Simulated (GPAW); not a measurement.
# X-ray absorption near the C K edge of Nb₂CS₂

Nb₂CS₂, trigonal, space group P3̄m1 (No. 164), a = 3.269 Å and c = 8.547 Å. Nearest to the absorbing atom are six Nb at 2.24 Å. The C K edge was computed with LDA in GPAW, from dipole transitions into the empty bands. One of the 15 atoms of the repeated cell carries a core hole, and the excited electron sits in the lowest empty state. Each line is drawn as a Gaussian of 0.9 eV full width that widens to 3.5 eV at 25 eV.

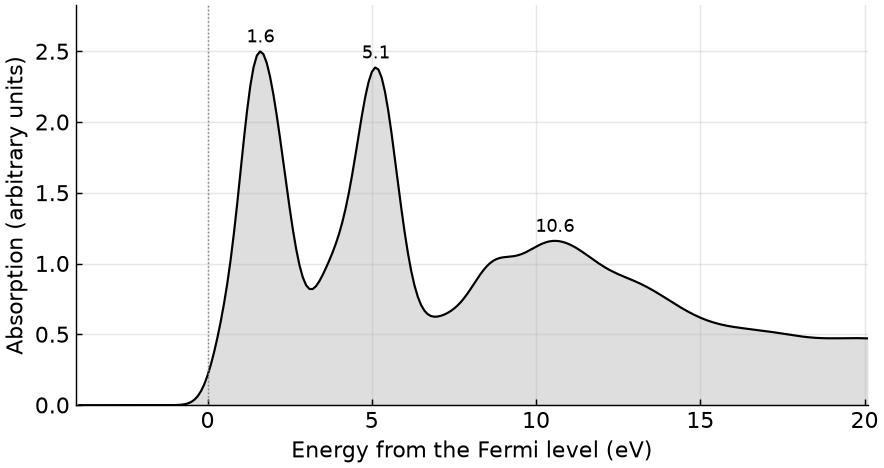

## Exercises

1. Which states does this edge probe?
2. At what energy does the curve first reach half of its greatest height?

## Answers

1. The curve maps the empty p states around the C atom, as the electron comes from a 1s level.
2. At about 0.8 eV.

The holes repeat every 5.7 Å, close enough that they may still act on each other. At the upper end the intensity may be too low, as the partial waves used there are incomplete.

Measured cost of the runs behind these results (GPAW, LDA, Nb2CS2, cutoff 430 eV), all on 4 MPI ranks of AMD EPYC 9R45 (Zen 5), shared host:

| run | atoms | k-mesh | spectrum's k-mesh | empty bands | core hole | wall time |
| --- | --- | --- | --- | --- | --- | --- |
| SCF | 5 | 9×9×3 | – | – | – | 7.7 s |
| core-level spectrum | 15 | 4×4×3 | 5×5×3 | 174 | XCH | 86 s |
